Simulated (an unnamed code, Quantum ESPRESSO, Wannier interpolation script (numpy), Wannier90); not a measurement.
**PtAu: spin Hall conductivity from Wannier functions**

Aim: the intrinsic spin Hall conductivity of PtAu and its change with filling.

Calculated with the unnamed code; PBE, plane waves, spinors with spin–orbit coupling; Wannier interpolation.

### 1. Set-up

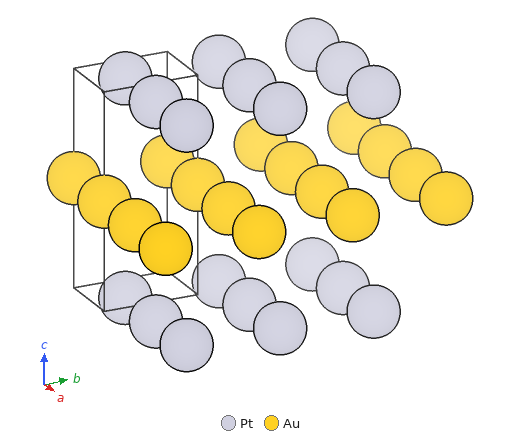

Start, viewed slightly off an axis; platinum light grey, gold yellow. 3×3×1 cells are drawn. Some periodic images of atoms are drawn too.

The cell is taken from the Materials Project. The cell comes from a database of computed structures and need not be a phase that has been made.

### 2. SCF on spinors

A spin Hall current needs spin–orbit coupling here, so the states are spinors from the start. The run fixes the density and the energy scale for the windows of the Wannier step. A path through the zone is solved too, as a test for the model.

File input.yaml:

```yaml
crystal:
  lattice:
    - [2.7991356199, 0.0, 0.0]
    - [-1.39956781, 2.4241225555, 0.0]
    - [0.0, 0.0, 4.83734269]
  atoms:
    - { symbol: Pt, position: [0.66666667, 0.33333333, 0.0] }
    - { symbol: Au, position: [0.0, 0.0, 0.5] }
kpoints:
  mp_grid: { grid: [9, 9, 5] }
  band_path:
    path:
      - [0.0, 0.0, 0.0]
      - [0.5, 0.0, 0.0]
      - [0.3333333333, 0.3333333333, 0.0]
      - [0.0, 0.0, 0.0]
      - [0.0, 0.0, 0.5]
      - [0.5, 0.0, 0.5]
    npoints: 15
scf:
  occupations: { method: fermi_dirac, width: 0.05 }
  n_extra_bands: 17
  max_iter: 120
hamiltonian:
  xc: pbe
magnetization:
  noncollinear: true
  spin_orbit: true
output:
  write_bands: true
  eigenvalues: true
checkpoint:
  write: ck
```

Command:

```
$ dft run input.yaml --threads 2 --pin off --max-ram 6144MiB --backend cpu --events-out ev --progress --plain --runs-dir out
```

Numbers of over 12 decimals in the logs are rounded to 6 here.

What it wrote:

```text
scf.n_extra_bands = 17 over 37 filled bands (N_el = 37.0): the run solves 54 bands
Engine: dft, aarch64-unknown-linux-gnu
Pseudopotentials: kind: paw_fr
Pseudopotential: Pt, paw_fr, valence charge 18, recommended cutoff 420 eV (normal), Pt.paw#standard-fr
Pseudopotential: Au, paw_fr, valence charge 19, recommended cutoff 420 eV (normal), Au.paw#standard-fr
Functional definition: PBE
  parameter kappa = 0.804
  parameter beta = 0.066725
  exchange = pbe_x(kappa = kappa, mu = beta*pi^2/3)
  correlation = pbe_c(beta = beta)
non-collinear run that drives no moment, with spin-orbit: no starting moment large enough to seed its density (crystal.atoms[].spin), no starting occupations that ask for one, no magnetisation constraint and no magnetic field, so the semilocal B_xc is pinned to zero
Crystal: 2 atoms, lattice volume = 32.824 Å³
Basis set: ecut = 420 eV, 665 PW (Γ)
Bands: 54, of which v1, the nominal top of the filled ones, is band 37 counted from 1 (36 counted from 0)
Symmetry: 12 space group operations + 12 with time reversal
Magnetic group: BNS 187.210 (UNI 1440), of the structure as read, at distance tolerance 3.2e-5 Å
k-points: 36 of 405 (time reversal used)
Projection manifold: j_resolved (fully-relativistic pseudo-atomic orbitals)
Non-local potential: Pt, projectors of the file, l = 0: 3, l = 1: 4, l = 2: 4, l = 3: 2
Non-local potential: Au, projectors of the file, l = 0: 3, l = 1: 4, l = 2: 4, l = 3: 2
PAW form: soft (Blöchl's): semilocal exchange-correlation on the pseudo side does not see the compensation charge
PAW one-centre angular grid: Pt, 590 points (default); XC on 64 Gauss nodes
PAW one-centre angular grid: Au, 590 points (default); XC on 64 Gauss nodes
Initial density: superposition of atomic densities (chi_scale 0.1, normalization cell, long waves kept (reshape's long-wave potential 0.01 eV rms))
Initial wavefunctions: pseudopotential atomic-orbital guess
Functional: x = pbe(κ = 0.804, μ = 0.219515), c = pbe(β = 0.066725)
SCF iter   1: F=—  HF=-25746.522076 eV  |F-HF|=—  |Δ(HF+E_count)|=         —  Δρ=1.45e-1  dr2=1.61e1  dr2_m=0.00e0 (ungated)  ethr=3.10e-3  |M|=0.00e0 ∫|m|=0.00e0 μB  |m|>n=0.0e0 m-floor=0.0e0 τ_xc=0.0e0  β_m=0.30  ⟨swp⟩=5.9  Hψ=8234  notcnv=0  defer=144
preconditioner: auto → Kerker (q_TF=auto, 2.783 Å⁻¹)  [metal: Δε(μ)=0.128 eV  Ē_g=14.468 eV  σ=0.050 eV  W_gap=0.49  n_scr=10 (ndim 8)  ℏωp=29.7 eV  f_vac=0.000  D(μ)=0.70/eV (n_scr^D=2)]
spin=Noncollinear: Kerker preconditioning applied to the charge; magnetization (m_x, m_y, m_z) channels mix plain (no charge-response kernel on spin).
SCF iter   2: F=—  HF=-25744.865590 eV  |F-HF|=—  |Δ(HF+E_count)|=    1.66e0  Δρ=5.99e-2  dr2=2.46e0  dr2_m=0.00e0 (ungated)  ethr=3.10e-3  |M|=0.00e0 ∫|m|=0.00e0 μB  |m|>n=0.0e0 m-floor=0.0e0 τ_xc=0.0e0  β_m=0.38  ⟨swp⟩=2.6  Hψ=3427  notcnv=0  defer=358
SCF iter   3: F=—  HF=-25744.492799 eV  |F-HF|=—  |Δ(HF+E_count)|=   3.73e-1  Δρ=2.97e-2  dr2=4.55e-1  dr2_m=0.00e0 (ungated)  ethr=3.10e-3  |M|=0.00e0 ∫|m|=0.00e0 μB  |m|>n=0.0e0 m-floor=0.0e0 τ_xc=0.0e0  β_m=0.59  ⟨swp⟩=2.4  Hψ=2430  notcnv=0  defer=360
SCF iter   4: F=—  HF=-25744.388879 eV  |F-HF|=—  |Δ(HF+E_count)|=   1.04e-1  Δρ=8.59e-3  dr2=3.35e-2  dr2_m=0.00e0 (ungated)  ethr=1.23e-3  |M|=0.00e0 ∫|m|=0.00e0 μB  |m|>n=0.0e0 m-floor=0.0e0 τ_xc=0.0e0  β_m=0.80  ⟨swp⟩=2.2  Hψ=2832  notcnv=0  defer=360
SCF iter   5: F=—  HF=-25744.382102 eV  |F-HF|=—  |Δ(HF+E_count)|=   6.78e-3  Δρ=2.12e-3  dr2=4.64e-3  dr2_m=0.00e0 (ungated)  ethr=9.04e-5  |M|=0.00e0 ∫|m|=0.00e0 μB  |m|>n=0.0e0 m-floor=0.0e0 τ_xc=0.0e0  β_m=0.87  ⟨swp⟩=2.3  Hψ=2962  notcnv=0  defer=360
SCF iter   6: F=—  HF=-25744.381382 eV  |F-HF|=—  |Δ(HF+E_count)|=   7.20e-4  Δρ=1.06e-3  dr2=8.87e-4  dr2_m=0.00e0 (ungated)  ethr=1.25e-5  |M|=0.00e0 ∫|m|=0.00e0 μB  |m|>n=0.0e0 m-floor=0.0e0 τ_xc=0.0e0  β_m=0.93  ⟨swp⟩=1.1  Hψ=1661  notcnv=0  defer=360
SCF iter   7: F=—  HF=-25744.381268 eV  |F-HF|=—  |Δ(HF+E_count)|=   1.14e-4  Δρ=3.13e-4  dr2=7.29e-5  dr2_m=0.00e0 (ungated)  ethr=2.40e-6  |M|=0.00e0 ∫|m|=0.00e0 μB  |m|>n=0.0e0 m-floor=0.0e0 τ_xc=0.0e0  β_m=0.97  ⟨swp⟩=1.0  Hψ=1584  notcnv=0  defer=360
SCF iter   8: F=—  HF=-25744.381258 eV  |F-HF|=—  |Δ(HF+E_count)|=   1.00e-5  Δρ=4.26e-5  dr2=8.99e-7  dr2_m=0.00e0 (ungated)  ethr=1.97e-7  |M|=0.00e0 ∫|m|=0.00e0 μB  |m|>n=0.0e0 m-floor=0.0e0 τ_xc=0.0e0  β_m=0.98  ⟨swp⟩=1.5  Hψ=1829  notcnv=0  defer=360
SCF iter   9: F=-25744.381258 eV  HF=-25744.381258 eV  |F-HF|=1.45e-8  |Δ(HF+E_count)|=   2.56e-9  Δρ=9.19e-6  dr2=2.43e-8  dr2_m=0.00e0 (ungated)  ethr=2.70e-10  |M|=0.00e0 ∫|m|=0.00e0 μB  |m|>n=0.0e0 m-floor=0.0e0 τ_xc=0.0e0  ⟨swp⟩=9.5  Hψ=8379  notcnv=0
SCF 1 converged in 9 iterations: F = -25744.381258 eV  dr2 = 2.43e-8
  greatest PAW one-centre occupation: 1.000 electrons in one spin orbital (limit 2), on the Au atom at site 1 (counted from 0), in its partial waves of l = 0
NSCF: frozen V_eff on 76 k-points
SCF converged after 9 iterations
Magnetization: |M| = 0.0000 μB,  M = (+0.0000, +0.0000, +0.0000) μB
Absolute magnetization: 0.0000 μB (∫|m|)
  site 0: m = (+0.0000, +0.0000, +0.0000) μB, |m| = 0.0000 μB  (R = 1.15 Å)
  site 1: m = (+0.0000, +0.0000, +0.0000) μB, |m| = 0.0000 μB  (R = 1.15 Å)
Free energy (F): -25744.381258 eV
Harris-Foulkes:  -25744.381258 eV  (|F-HF|=1.45e-8)
Internal energy: -25744.376351 eV  (E = F + TS)
E sigma→0 (E₀):  -25744.378805 eV
Entropy (-TS):   -0.004906 eV (-2.453 meV/atom)
Fermi energy:    21.130991 eV
--- Per-component energies (eV) ---
  E_band       = -367.554499
  E_kinetic    = 1241.563997
  E_local      = -3219.494717  (includes V_loc(G=0)·N_el)
  E_nonlocal   = 249.144251
  E_hartree    = 1289.156550
  E_xc         = -490.089192
  E_vxc        = -578.539889  (∫ρ·V_xc dr)
  E_paw        = -19214.830409  (= ΣΔE_a)
  E_vpaw       = -638.550952  (= ΣTr[D̂ρ^β])
  E_aug_tail   = 0.001513  (compensation charges beyond the density's cutoff)
  E_ewald      = -5599.828345
  E_smearing   = -0.004906  (= −TS)
  E_closure    = -0.000000  (closes the sum)
  Σ components = -25744.381258   (vs F -25744.381258, Δ=0.00e0)
--- Band table (eV; the first three rows and the last of 36) ---
  k-point 0: bands = [... 33 lower, 18.8082, 20.1422, 20.1422, 20.1498, 20.1498, 20.9235, 20.9235, 24.9567, ... 13 higher]
  k-point 1: bands = [... 33 lower, 18.8887, 18.9110, 19.0144, 20.2643, 20.2643, 20.8587, 20.8916, 26.8723, ... 13 higher]
  k-point 2: bands = [... 33 lower, 19.1632, 19.1953, 19.2552, 20.2207, 20.2207, 20.7577, 20.7832, 30.3691, ... 13 higher]
  k-point 35: bands = [... 33 lower, 19.9761, 20.5405, 20.6833, 25.8640, 26.0079, 26.0304, 26.1632, 27.5055, ... 13 higher]
```

Elapsed: 13 s, on 2 threads of Arm Neoverse V2, shared host; peak memory 0.47 GiB; 26 s of CPU time.

Numbers from this step:

```yaml
fermi_energy: 21.13 eV
```

The run, held to time reversal, converged; its Fermi energy lies at 21.13 eV on this program's zero.

### 3. Overlaps and projections

The dense sums are done on a tight-binding model made from this coarse mesh. The frozen window covers the Fermi energy, where the model has to be best; the outer window reaches high to give the trial orbitals states to project on.

Trial orbitals: Pt 6s, Pt 6p, Pt 5d, Au 6s, Au 6p and Au 5d (36 spinor functions). The windows are counted from the Fermi energy of the run before: outer to 38.5 eV above it, frozen to 3.0 eV.

input.yaml, the sections that differ from step 2:

```yaml
kpoints:
  mp_grid: { grid: [9, 9, 5] }
checkpoint:
  read: ck
output:
  wannier:
    kmesh: [6, 6, 3]
    projections:
      - { species: Pt, l: s, shell: 6 }
      - { species: Pt, l: p, shell: 6 }
      - { species: Pt, l: d, shell: 5 }
      - { species: Au, l: s, shell: 6 }
      - { species: Au, l: p, shell: 6 }
      - { species: Au, l: d, shell: 5 }
    seedname: w
    disentanglement: { window: [11.35, 59.65], frozen_window: [11.35, 24.13] }
# crystal, scf, hamiltonian, magnetization: as in step 2
```

What it wrote:

```text
Pt: the file doesn't list 6p, so it is added from the neutral free atom; the dataset's partial waves leave at most 1.5e-2 of an orbital's norm unspanned inside its sphere
Au: the file doesn't list 6p, so it is added from the neutral free atom; the dataset's partial waves leave at most 1.8e-2 of an orbital's norm unspanned inside its sphere
[...]
Crystal: 2 atoms, lattice volume = 32.824 Å³
Basis set: ecut = 420 eV, 665 PW (Γ)
Bands: 54, of which v1, the nominal top of the filled ones, is band 37 counted from 1 (36 counted from 0)
Symmetry: 12 space group operations + 12 with time reversal
[...]
k-points: 36 of 405 (time reversal used)
Projection manifold: j_resolved (fully-relativistic pseudo-atomic orbitals)
[...]
Stability of the state it starts from, as read at its close in the noncollinear treatment: not read negative (Ritz values of 1 − χ₀K, real part plus size of imaginary part, from 1.1 to 1.3, by its mixing steps under the symmetry group of the SCF that read it)
[...]
iter 1 solved again at ethr=2.79e-6 eV; its pass at ethr=3.10e-3 eV (dr2=1.03e-3 eV) is discarded
SCF iter   1: F=—  HF=-25744.381252 eV  |F-HF|=—  |Δ(HF+E_count)|=         —  Δρ=8.93e-6  dr2=2.34e-8  dr2_m=0.00e0 (ungated)  ethr=2.79e-6  |M|=0.00e0 ∫|m|=0.00e0 μB  |m|>n=0.0e0 m-floor=0.0e0 τ_xc=0.0e0  β_m=0.30  ⟨swp⟩=3.4  Hψ=12152  notcnv=0  defer=1
eigensolver tolerance schedule: the retry pair's looser diagonalisation over-reported the residual by 44102.72 of it (diagonalisation noise at an unbounded share of the residual, at the tolerance the schedule requests for it); recorded, not acted on — ethr = c·dr2/N_el stays at c = 1.0e-1
[...]
SCF iter   2: F=—  HF=-25744.381258 eV  |F-HF|=—  |Δ(HF+E_count)|=   6.23e-6  Δρ=6.41e-6  dr2=1.06e-8  dr2_m=0.00e0 (ungated)  ethr=6.32e-11  |M|=0.00e0 ∫|m|=0.00e0 μB  |m|>n=0.0e0 m-floor=0.0e0 τ_xc=0.0e0  β_m=0.56  ⟨swp⟩=6.3  Hψ=7339  notcnv=0
SCF iter   3: F=-25744.381258 eV  HF=-25744.381258 eV  |F-HF|=7.35e-10  |Δ(HF+E_count)|=  8.95e-10  Δρ=1.88e-6  dr2=1.33e-9  dr2_m=0.00e0 (ungated)  ethr=2.86e-11  |M|=0.00e0 ∫|m|=0.00e0 μB  |m|>n=0.0e0 m-floor=0.0e0 τ_xc=0.0e0  ⟨swp⟩=1.0  Hψ=5145  notcnv=0
SCF 1 converged in 3 iterations: F = -25744.381258 eV  dr2 = 1.33e-9
[...]
NSCF: frozen V_eff on 18 k-points
the Wannier pass solved 18 of the 108 points of its mesh, and has the states at the others by symmetry: states obtained by the crystal's operations at points that were solved too leave a residual of 7.35e-13 eV (read by the count's bands and the next), within 8.33e-6 eV
[...]
SCF converged after 3 iterations
Magnetization: |M| = 0.0000 μB,  M = (+0.0000, +0.0000, +0.0000) μB
Absolute magnetization: 0.0000 μB (∫|m|)
  site 0: m = (+0.0000, +0.0000, +0.0000) μB, |m| = 0.0000 μB  (R = 1.15 Å)
  site 1: m = (+0.0000, +0.0000, +0.0000) μB, |m| = 0.0000 μB  (R = 1.15 Å)
Free energy (F): -25744.381258 eV
[...]
Internal energy: -25744.376351 eV  (E = F + TS)
E sigma→0 (E₀):  -25744.378805 eV
Entropy (-TS):   -0.004906 eV (-2.453 meV/atom)
Fermi energy:    21.130954 eV
[...]
--- Band table (eV; the first three rows and the last of 36) ---
  k-point 0: bands = [... 33 lower, 18.8082, 20.1422, 20.1422, 20.1498, 20.1498, 20.9235, 20.9235, 24.9566, ... 13 higher]
  k-point 1: bands = [... 33 lower, 18.8886, 18.9109, 19.0144, 20.2642, 20.2642, 20.8587, 20.8916, 26.8723, ... 13 higher]
  k-point 2: bands = [... 33 lower, 19.1631, 19.1952, 19.2551, 20.2206, 20.2206, 20.7577, 20.7832, 30.3691, ... 13 higher]
  k-point 35: bands = [... 33 lower, 19.9760, 20.5404, 20.6833, 25.8640, 26.0078, 26.0304, 26.1632, 27.5055, ... 13 higher]
```

Elapsed: 32 s, on 2 threads; peak memory 0.9 GiB; 60 s of CPU time.

The run wrote the overlaps, projections and energies for the next step.

[end of part 1 of 2]

[Logs and program files are shortened in this print: banners, set-up blocks, solver, clock and traceback lines can be left out without a mark of their own.]

[Logs are printed without paths, hosts, clocks, repeated set-up lines and the standing remarks that a program may print on its own settings, such as how far it seeks lower states.]

[Hosts, paths, dates, database ids (printed as entryN), source tags and the programs' standing remarks are cut or masked in the printed files.]

[Where a cell is said to come from a database of computed structures, the database is the Materials Project.]

[Lattice constants of own cells that a recipe calls measured were typed without a cited source.]

[This study's Quantum ESPRESSO runs used version 7.5.]
